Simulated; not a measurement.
## The substitutional impurity Br_F in MgF2 (P4_2/mnm) at charge 0

One charge state (0) of a substitutional impurity in MgF2 (P4_2/mnm), run in a cell of 72 host atoms with 1 F taken out and 1 Br put in.

Method: plane-wave PAW DFT, PBEsol; relaxation and single points of a defect supercell.

## 1. The starting structure

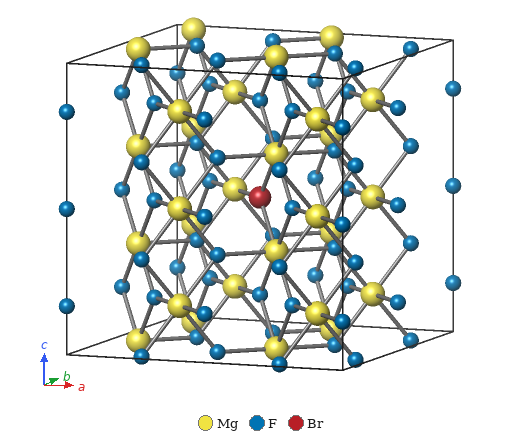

The cell as given, slightly off an axis (magnesium yellow, fluorine blue, bromine red). Bonds to atoms that aren't drawn are left out. Some periodic images of atoms are drawn too.

The cell holds 72 atoms: 24 Mg, 47 F and 1 Br. Its edges and angles: a = 9.279 Å, b = 9.279 Å, c = 9.191 Å, α = 90.0°, β = 90.0°, γ = 90.0°. It derives from MgF2 (space group P4_2/mnm). Nearest the centre at fractional (0.402, 0.598, 0.500): Br28 at 0.00 Å, Mg25 at 1.99 Å, Mg62 at 2.00 Å, Mg68 at 2.00 Å, F48 at 2.58 Å, F29 at 2.82 Å, F15 at 2.82 Å, F35 at 2.82 Å.

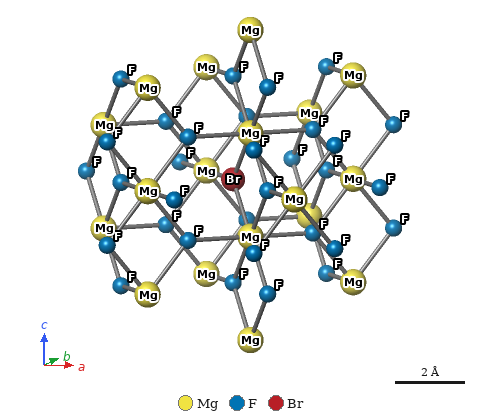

The atoms within 5 Å of the centre.

Screening for the image-charge correction: ε∞ = (2.03, 2.03, 2.06), ε0 = (5.73, 5.73, 4.84), from a response run on this crystal (DFPT, PBEsol) at that run's own cell.

The cell's shortest repeat is 9.2 Å.

## 2. Relaxation, PBEsol

Each atom starts 0.05 Å or so off its site in a random direction: a symmetric start keeps its symmetry, and would miss off-centre moves and Jahn–Teller distortions. Forces are taken at one point at (¼, ¼, ¼).

Contents of q0.relax/input.yaml:

```yaml
crystal:
  lattice:
    - [9.27873723, 0.0, 0.0]
    - [0.0, 9.27873723, 0.0]
    - [0.0, 0.0, 9.19092355]
  atoms:
    - { symbol: Mg, position: [0.25, 0.25, 0.16666667] }
    - { symbol: Mg, position: [0.0, 0.0, 0.0] }
    - { symbol: F, position: [0.34826869, 0.34826869, 0.0] }
    - { symbol: F, position: [0.40173131, 0.09826869, 0.16666667] }
    - { symbol: F, position: [0.15173131, 0.15173131, 0.0] }
    - { symbol: F, position: [0.09826869, 0.40173131, 0.16666667] }
    - { symbol: Mg, position: [0.25, 0.25, 0.5] }
    - { symbol: Mg, position: [0.0, 0.0, 0.33333333] }
    - { symbol: F, position: [0.34826869, 0.34826869, 0.33333333] }
    - { symbol: F, position: [0.40173131, 0.09826869, 0.5] }
    - { symbol: F, position: [0.15173131, 0.15173131, 0.33333333] }
    - { symbol: F, position: [0.09826869, 0.40173131, 0.5] }
    - { symbol: Mg, position: [0.25, 0.25, 0.83333333] }
    - { symbol: Mg, position: [0.0, 0.0, 0.66666667] }
    - { symbol: F, position: [0.34826869, 0.34826869, 0.66666667] }
    - { symbol: F, position: [0.40173131, 0.09826869, 0.83333333] }
    - { symbol: F, position: [0.15173131, 0.15173131, 0.66666667] }
    - { symbol: F, position: [0.09826869, 0.40173131, 0.83333333] }
    - { symbol: Mg, position: [0.25, 0.75, 0.16666667] }
    - { symbol: Mg, position: [0.0, 0.5, 0.0] }
    - { symbol: F, position: [0.34826869, 0.84826869, 0.0] }
    - { symbol: F, position: [0.40173131, 0.59826869, 0.16666667] }
    - { symbol: F, position: [0.15173131, 0.65173131, 0.0] }
    - { symbol: F, position: [0.09826869, 0.90173131, 0.16666667] }
    - { symbol: Mg, position: [0.25, 0.75, 0.5] }
    - { symbol: Mg, position: [0.0, 0.5, 0.33333333] }
    - { symbol: F, position: [0.34826869, 0.84826869, 0.33333333] }
    - { symbol: Br, position: [0.40173131, 0.59826869, 0.5] }
    - { symbol: F, position: [0.15173131, 0.65173131, 0.33333333] }
    - { symbol: F, position: [0.09826869, 0.90173131, 0.5] }
    - { symbol: Mg, position: [0.25, 0.75, 0.83333333] }
    - { symbol: Mg, position: [0.0, 0.5, 0.66666667] }
    - { symbol: F, position: [0.34826869, 0.84826869, 0.66666667] }
    - { symbol: F, position: [0.40173131, 0.59826869, 0.83333333] }
    - { symbol: F, position: [0.15173131, 0.65173131, 0.66666667] }
    - { symbol: F, position: [0.09826869, 0.90173131, 0.83333333] }
    - { symbol: Mg, position: [0.75, 0.25, 0.16666667] }
    - { symbol: Mg, position: [0.5, 0.0, 0.0] }
    - { symbol: F, position: [0.84826869, 0.34826869, 0.0] }
    - { symbol: F, position: [0.90173131, 0.09826869, 0.16666667] }
    - { symbol: F, position: [0.65173131, 0.15173131, 0.0] }
    - { symbol: F, position: [0.59826869, 0.40173131, 0.16666667] }
    - { symbol: Mg, position: [0.75, 0.25, 0.5] }
    - { symbol: Mg, position: [0.5, 0.0, 0.33333333] }
    - { symbol: F, position: [0.84826869, 0.34826869, 0.33333333] }
    - { symbol: F, position: [0.90173131, 0.09826869, 0.5] }
    - { symbol: F, position: [0.65173131, 0.15173131, 0.33333333] }
    - { symbol: F, position: [0.59826869, 0.40173131, 0.5] }
    - { symbol: Mg, position: [0.75, 0.25, 0.83333333] }
    - { symbol: Mg, position: [0.5, 0.0, 0.66666667] }
    - { symbol: F, position: [0.84826869, 0.34826869, 0.66666667] }
    - { symbol: F, position: [0.90173131, 0.09826869, 0.83333333] }
    - { symbol: F, position: [0.65173131, 0.15173131, 0.66666667] }
    - { symbol: F, position: [0.59826869, 0.40173131, 0.83333333] }
    - { symbol: Mg, position: [0.75, 0.75, 0.16666667] }
    - { symbol: Mg, position: [0.5, 0.5, 0.0] }
    - { symbol: F, position: [0.84826869, 0.84826869, 0.0] }
    - { symbol: F, position: [0.90173131, 0.59826869, 0.16666667] }
    - { symbol: F, position: [0.65173131, 0.65173131, 0.0] }
    - { symbol: F, position: [0.59826869, 0.90173131, 0.16666667] }
    - { symbol: Mg, position: [0.75, 0.75, 0.5] }
    - { symbol: Mg, position: [0.5, 0.5, 0.33333333] }
    - { symbol: F, position: [0.84826869, 0.84826869, 0.33333333] }
    - { symbol: F, position: [0.90173131, 0.59826869, 0.5] }
    - { symbol: F, position: [0.65173131, 0.65173131, 0.33333333] }
    - { symbol: F, position: [0.59826869, 0.90173131, 0.5] }
    - { symbol: Mg, position: [0.75, 0.75, 0.83333333] }
    - { symbol: Mg, position: [0.5, 0.5, 0.66666667] }
    - { symbol: F, position: [0.84826869, 0.84826869, 0.66666667] }
    - { symbol: F, position: [0.90173131, 0.59826869, 0.83333333] }
    - { symbol: F, position: [0.65173131, 0.65173131, 0.66666667] }
    - { symbol: F, position: [0.59826869, 0.90173131, 0.83333333] }
  host:
    repeats: [2, 2, 3]
    atoms:
      - { symbol: Mg, position: [0.5, 0.5, 0.5] }
      - { symbol: Mg, position: [0.0, 0.0, 0.0] }
      - { symbol: F, position: [0.69653738, 0.69653738, 0.0] }
      - { symbol: F, position: [0.80346262, 0.19653738, 0.5] }
      - { symbol: F, position: [0.30346262, 0.30346262, 0.0] }
      - { symbol: F, position: [0.19653738, 0.80346262, 0.5] }
basis:
  ecutwfc: 420
  xc_grid: 2
hamiltonian:
  xc: pbesol
  pseudopotentials: { kind: paw, paw: { folder: soft_1 }, xc_functional: pbe }
kpoints:
  mp_grid: { grid: [1, 1, 1], shift: [0.25, 0.25, 0.25] }
scf:
  occupations: { method: fixed }
  max_iter: 100
output:
  forces: true
  charged_corrections:
    epsilon: [2.03, 2.03, 2.06]
    static_epsilon: [5.73, 5.73, 4.84]
    defect_position: [0.401731, 0.598269, 0.5]
relax:
  f_tol: 0.02
  max_steps: 80
  random_displacement: { amplitude: 0.05, seed: 8175 }
checkpoint:
  write: "../q0.relax.run"
  compress: false
  write_wavefunctions: true
  write_every: 100000
```

On the command line:

```bash
dft run input.yaml --threads 4 --pin off --max-ram 7536MiB --backend cpu --events-out ev --progress --plain --runs-dir out
```

Numbers of over 12 decimals in the logs are rounded to 6 here.

The program printed:

```text
[... repeated set-up lines and file paths are left out, and long positions are rounded to six places ...]
Engine: dft, aarch64-unknown-linux-gnu
Pseudopotentials: kind: paw
Pseudopotential: Mg, paw, valence charge 10, recommended cutoff 420 eV (normal), soft_1/Mg.paw
Pseudopotential: F, paw, valence charge 7, recommended cutoff 420 eV (normal), soft_1/F.paw
Pseudopotential: Br, paw, valence charge 7, recommended cutoff 420 eV (normal), soft_1/Br.paw
Functional definition: PBEsol
  exchange = pbesol_x
  correlation = pbesol_c
Crystal: 72 atoms, lattice volume = 791.292 Å³
Basis set: ecut = 420 eV, 15483 PW (Γ), exchange–correlation on 128×128×128 points (8 copies of the dense FFT grid, shifted against one another)
Bands: 360, of which v1, the nominal top of the filled ones, is band 288 counted from 1 (287 counted from 0)
Symmetry: 1 space group operations
k-points: 1
Non-local potential: Mg, projectors of the file, l = 0: 3, l = 1: 2, l = 2: 1
Non-local potential: F, projectors of the file, l = 0: 2, l = 1: 2, l = 2: 1
Non-local potential: Br, projectors of the file, l = 0: 2, l = 1: 2, l = 2: 2
PAW form: soft (Blöchl's): semilocal exchange-correlation on the pseudo side does not see the compensation charge
PAW frozen core: Mg, regenerated for the run's functional, and the local potential with it (the file was generated under x = pbe(κ = 0.804, μ = 0.219515), c = pbe(β = 0.066725))
PAW frozen core: F, regenerated for the run's functional, and the local potential with it (the file was generated under x = pbe(κ = 0.804, μ = 0.219515), c = pbe(β = 0.066725))
PAW frozen core: Br, regenerated for the run's functional, and the local potential with it (the file was generated under x = pbe(κ = 0.804, μ = 0.219515), c = pbe(β = 0.066725))
PAW one-centre angular grid: Mg, 110 points (default); XC on 64 Gauss nodes
PAW one-centre angular grid: F, 110 points (default); XC on 64 Gauss nodes
PAW one-centre angular grid: Br, 110 points (default); XC on 64 Gauss nodes
Initial density: superposition of atomic densities (chi_scale 0.1, normalization cell, long waves kept (reshape's long-wave potential 0.42 eV rms))
Initial wavefunctions: pseudopotential atomic-orbital guess
Functional: x = pbesol(κ = 0.804, μ = 0.123457), c = pbesol(β = 0.046)
SCF iter   1: F=—  HF=-86388.308148 eV  |F-HF|=—  |Δ(HF+E_count)|=         —  Δρ=1.18e-1  dr2=7.83e1  ethr=3.10e-3  ⟨swp⟩=5.0  Hψ=1072  notcnv=0  defer=68
preconditioner: auto → Resta (q_TF=auto, 2.588 Å⁻¹)  ε∞=3.0  [insulator: Δε(μ)=5.967 eV  Ē_g=18.198 eV  n_scr=250 (ndim 8)  ℏωp=25.9 eV  f_vac=0.003  ε∞_Penn≈3.0]
SCF iter   2: F=—  HF=-86364.581976 eV  |F-HF|=—  |Δ(HF+E_count)|=    2.37e1  Δρ=4.83e-2  dr2=1.69e1  ethr=3.10e-3  ⟨swp⟩=3.0  Hψ=680  notcnv=0  defer=68
SCF iter   3: F=—  HF=-86361.098766 eV  |F-HF|=—  |Δ(HF+E_count)|=    3.48e0  Δρ=1.89e-2  dr2=3.23e0  ethr=2.93e-3  ⟨swp⟩=3.0  Hψ=652  notcnv=0  defer=68
SCF iter   4: F=—  HF=-86360.289521 eV  |F-HF|=—  |Δ(HF+E_count)|=   8.09e-1  Δρ=4.23e-3  dr2=1.74e-1  ethr=5.62e-4  ⟨swp⟩=3.0  Hψ=674  notcnv=0  defer=68
SCF iter   5: F=—  HF=-86360.293705 eV  |F-HF|=—  |Δ(HF+E_count)|=   4.18e-3  Δρ=1.46e-3  dr2=1.23e-2  ethr=3.02e-5  ⟨swp⟩=3.0  Hψ=674  notcnv=0  defer=70
SCF iter   6: F=—  HF=-86360.304406 eV  |F-HF|=—  |Δ(HF+E_count)|=   1.07e-2  Δρ=1.02e-3  dr2=4.49e-3  ethr=2.14e-6  ⟨swp⟩=2.0  Hψ=486  notcnv=0  defer=70
SCF iter   7: F=—  HF=-86360.305221 eV  |F-HF|=—  |Δ(HF+E_count)|=   8.14e-4  Δρ=1.54e-4  dr2=1.30e-4  ethr=7.79e-7  ⟨swp⟩=2.0  Hψ=486  notcnv=0  defer=70
SCF iter   8: F=—  HF=-86360.305454 eV  |F-HF|=—  |Δ(HF+E_count)|=   2.33e-4  Δρ=3.18e-5  dr2=5.55e-6  ethr=2.25e-8  ⟨swp⟩=2.0  Hψ=484  notcnv=0  defer=70
SCF iter   9: F=-86360.305458 eV  HF=-86360.305460 eV  |F-HF|=1.49e-6  |Δ(HF+E_count)|=   6.11e-6  Δρ=2.33e-5  dr2=2.34e-6  ethr=9.64e-10  ⟨swp⟩=3.0  Hψ=940  notcnv=0
SCF 1 converged in 9 iterations: F = -86360.305458 eV  dr2 = 2.34e-6
  greatest PAW one-centre occupation: 1.000 electrons in one spin orbital (limit 2), on the Mg atom at site 61 (counted from 0), in its partial waves of l = 1
relax step   1: F+E_penalty+E_count = -86360.30545824 eV  Δ(F+E_penalty+E_count) = +0.000e0 eV  max|allowed force component| = 5.565e0 eV/Å  Δτ_max = 0.0000 Å  (9 SCF iters, dr2 threshold 1.00e-5 eV, accepted)
[... the SCF cycles and remarks between the steps are left out from here to the last step ...]
relax step   2: F+E_penalty+E_count = -86363.09105410 eV  Δ(F+E_penalty+E_count) = -2.786e0 eV  max|allowed force component| = 1.993e0 eV/Å  Δτ_max = 0.1918 Å  (6 SCF iters, dr2 threshold 1.00e-4 eV, accepted)
relax step   3: F+E_penalty+E_count = -86364.31507342 eV  Δ(F+E_penalty+E_count) = -1.224e0 eV  max|allowed force component| = 3.320e-1 eV/Å  Δτ_max = 0.2000 Å  (6 SCF iters, dr2 threshold 1.00e-4 eV, accepted)
relax step   4: F+E_penalty+E_count = -86364.38300849 eV  Δ(F+E_penalty+E_count) = -6.794e-2 eV  max|allowed force component| = 1.552e-1 eV/Å  Δτ_max = 0.2000 Å  (6 SCF iters, dr2 threshold 6.89e-6 eV, accepted)
relax step   5: F+E_penalty+E_count = -86364.39072522 eV  Δ(F+E_penalty+E_count) = -7.717e-3 eV  max|allowed force component| = 3.055e-2 eV/Å  Δτ_max = 0.0241 Å  (5 SCF iters, dr2 threshold 1.50e-6 eV, accepted)
SCF iter   1: F=—  HF=-86364.389770 eV  |F-HF|=—  |Δ(HF+E_count)|=         —  Δρ=4.30e-4  dr2=7.81e-4  ethr=1.77e-6  ⟨swp⟩=5.0  Hψ=685  notcnv=0  defer=70
SCF iter   2: F=—  HF=-86364.389645 eV  |F-HF|=—  |Δ(HF+E_count)|=   1.24e-4  Δρ=2.22e-4  dr2=1.99e-4  ethr=1.36e-7  ⟨swp⟩=2.0  Hψ=641  notcnv=0  defer=70
SCF iter   3: F=—  HF=-86364.389600 eV  |F-HF|=—  |Δ(HF+E_count)|=   4.49e-5  Δρ=3.58e-5  dr2=5.67e-6  ethr=3.46e-8  ⟨swp⟩=2.0  Hψ=576  notcnv=0  defer=68
SCF iter   4: F=—  HF=-86364.391146 eV  |F-HF|=—  |Δ(HF+E_count)|=   1.55e-3  Δρ=1.42e-5  dr2=8.32e-7  ethr=9.84e-10  ⟨swp⟩=2.0  Hψ=551  notcnv=0  defer=68
SCF iter   5: F=-86364.391147 eV  HF=-86364.391147 eV  |F-HF|=1.03e-8  |Δ(HF+E_count)|=   5.58e-8  Δρ=3.71e-6  dr2=7.57e-8  ethr=1.74e-11  ⟨swp⟩=3.0  Hψ=1199  notcnv=0
SCF 6 converged in 5 iterations: F = -86364.391147 eV  dr2 = 7.57e-8
relax step   6: F+E_penalty+E_count = -86364.39114656 eV  Δ(F+E_penalty+E_count) = -4.213e-4 eV  max|allowed force component| = 4.128e-3 eV/Å  Δτ_max = 0.0149 Å  (5 SCF iters, accepted)
NSCF: frozen V_eff on 1 k-points
the band table was solved once a step of the walk had ended and its energy, with any forces and stress, was formed, with the checks that follow a solve (1503 applications of the Hamiltonian). They found nothing against the state; [...]
SCF converged after 5 iterations
Free energy (F): -86364.391147 eV
Harris-Foulkes:  -86364.391147 eV  (|F-HF|=1.03e-8)
Internal energy: -86364.391147 eV  (E = F + TS)
E sigma→0 (E₀):  -86364.391147 eV
Fermi energy:    4.179050 eV
--- Per-component energies (eV) ---
  E_band       = -9742.961887
  E_kinetic    = 11196.976983
  E_local      = -66093.158370  (includes V_loc(G=0)·N_el)
  E_nonlocal   = 8854.422611
  E_hartree    = 23161.376591
  E_xc         = -4432.861001
  E_vxc        = -5583.253703  (∫ρ·V_xc dr)
  E_paw        = -18544.131821  (= ΣΔE_a)
  E_vpaw       = -4440.738683  (= ΣTr[D̂ρ^β])
  E_aug_tail   = 0.029408  (compensation charges beyond the density's cutoff)
  E_ewald      = -40510.545319
  E_core_change = 3.499772  (= ΣΔE_core)
  E_smearing   = -0.000000  (= −TS)
  E_closure    = -0.000000  (closes the sum)
  Σ components = -86364.391147   (vs F -86364.391147, Δ=0.00e0)
--- Forces (eV/Å), atoms counted from 1 ---
  atom   1  Mg     0.00147924    -0.00021177     0.00029292
  atom   2  Mg     0.00129858    -0.00049449     0.00010888
  [... 12 atoms left out ...]
  atom  15  F     -0.00002438     0.00013726    -0.00009358
  [... 9 atoms left out ...]
  atom  25  Mg    -0.00073017     0.00112204     0.00006393
  [... 2 atoms left out ...]
  atom  28  Br    -0.00412834    -0.00024212     0.00066863
  atom  29  F      0.00035013     0.00050689    -0.00027678
  [... 3 atoms left out ...]
  atom  33  F     -0.00094904    -0.00126457     0.00009688
  [... 1 atom left out ...]
  atom  35  F      0.00036098     0.00058104     0.00015603
  [... 12 atoms left out ...]
  atom  48  F      0.00048759    -0.00183891     0.00032756
  [... 13 atoms left out ...]
  atom  62  Mg    -0.00130779     0.00014939     0.00053516
  [... 5 atoms left out ...]
  atom  68  Mg    -0.00132612     0.00018958     0.00004652
  [... 2 atoms left out ...]
  atom  71  F      0.00148768     0.00098653     0.00028476
  [... 1 atom left out ...]
  max |Σ_I F_I| component: 8.99e-5 eV/Å
--- Band table (eV) ---
  k-point 0: bands = ["-68.1497", "-68.1319", "-68.1315", "-68.0847", [... 352 left out ...] "17.9732", "18.0232", "18.0686", "18.1258"]
--- Relaxed structure (6 steps of the walk, 6 accepted, 0 SCFs on fresh bases) ---
  F+E_penalty+E_count = -86364.39114656 eV   max|allowed force component| = 4.128e-3 eV/Å
  atoms:
    - { symbol: Mg, position: [0.250311, 0.247473, 0.165787] }
    - { symbol: Mg, position: [0.001455, -0.002565, -4.112802044092334e-5] }
    [... 12 atoms left out ...]
    - { symbol: F, position: [0.355661, 0.339821, 0.670627] }
    [... 9 atoms left out ...]
    - { symbol: Mg, position: [0.213864, 0.778430, 0.499974] }
    [... 2 atoms left out ...]
    - { symbol: Br, position: [0.412647, 0.626007, 0.499934] }
    - { symbol: F, position: [0.137290, 0.663645, 0.331571] }
    [... 3 atoms left out ...]
    - { symbol: F, position: [0.327026, 0.870137, 0.669735] }
    [... 1 atom left out ...]
    - { symbol: F, position: [0.137283, 0.663645, 0.668359] }
    [... 12 atoms left out ...]
    - { symbol: F, position: [0.602662, 0.389640, 0.499954] }
    [... 13 atoms left out ...]
    - { symbol: Mg, position: [0.519737, 0.477255, 0.317812] }
    [... 5 atoms left out ...]
    - { symbol: Mg, position: [0.519711, 0.477262, 0.682091] }
    [... 2 atoms left out ...]
    - { symbol: F, position: [0.670064, 0.634478, 0.674709] }
    [... 1 atom left out ...]
```

Elapsed: 85 s, on 4 threads of Arm Neoverse V1, shared host; peak memory 1.8 GiB; 5.3 min of CPU time.

Step by step:

```tsv
step	energy less that of the first step (eV)	largest force component (eV/Å)
1	0.0000	5.5655
2	-2.7856	1.9929
3	-4.0096	0.3320
4	-4.0776	0.1552
5	-4.0853	0.0305
6	-4.0857	0.0041
```

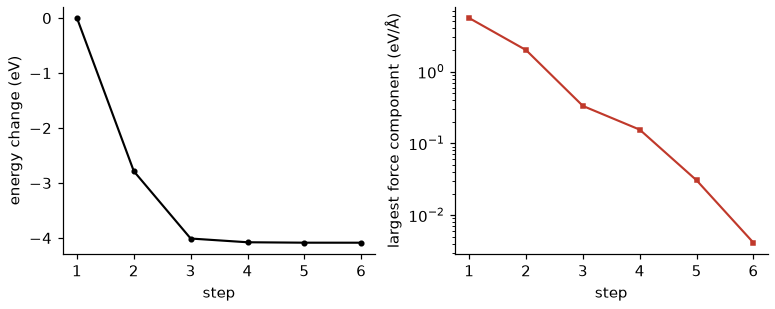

Energy and largest force along the relaxation.

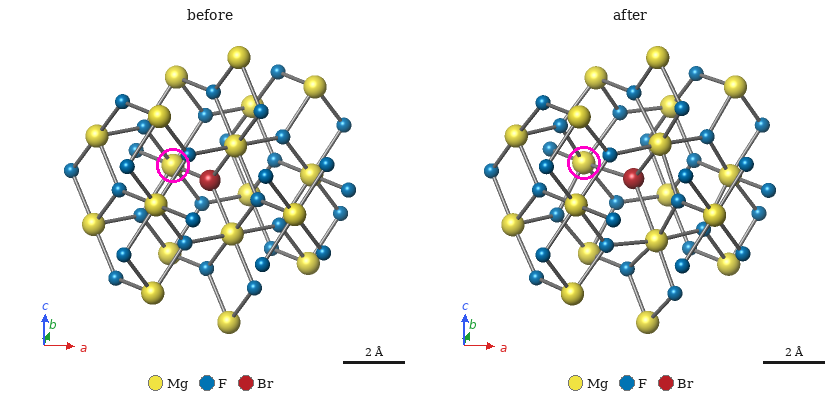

Before and after: the atoms that start within 5 Å of the centre. Mg25, which moves most, is ringed if it is among them.

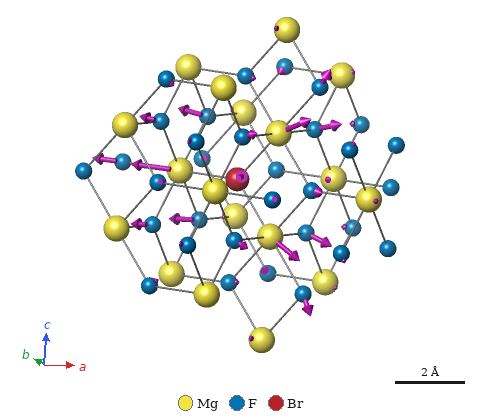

Displacements in the relaxation from the typed sites near the centre, exaggerated, the mean shift taken out; the longest in the cell stands for 0.43 Å.

The atoms that moved most (Å, from the sites as typed, ahead of the random displacement, the mean shift of all atoms taken out):

```tsv
atom	dx	dy	dz	length
Mg25	-0.333	0.267	0.000	0.426
Mg62	0.186	-0.208	-0.142	0.313
Mg68	0.186	-0.208	0.142	0.313
F27	-0.195	0.206	-0.028	0.285
F33	-0.194	0.206	0.029	0.284
Br28	0.104	0.260	0.000	0.280
F30	-0.206	0.153	0.000	0.256
F65	0.173	-0.157	-0.074	0.245
```

The largest force component ends at 0.0041 eV/Å, within the tolerance of 0.02 eV/Å. The energy fell by 4.09 eV, counted from the randomly displaced start.

Neighbours of Br28 at the end:

```tsv
atom	distance (Å)
Mg25	2.324
Mg62	2.386
Mg68	2.386
F48	2.814
F27	2.863
F33	2.863
F71	2.879
F65	2.880
```

[end of part 1 of 2]

[Logs are printed without paths, hosts, clocks, repeated set-up lines and the standing remarks that a program may print on its own settings, such as how far it seeks lower states.]

[Hosts, paths, dates, database ids (printed as entryN), source tags and the programs' standing remarks are cut or masked in the printed files.]

[A defect's name tells the site on which it was built; relaxed atoms can leave that site.]

[For some hosts the program warned that the k-mesh of the response run may be too coarse for force constants and the static dielectric constant; such warnings are not shown here.]
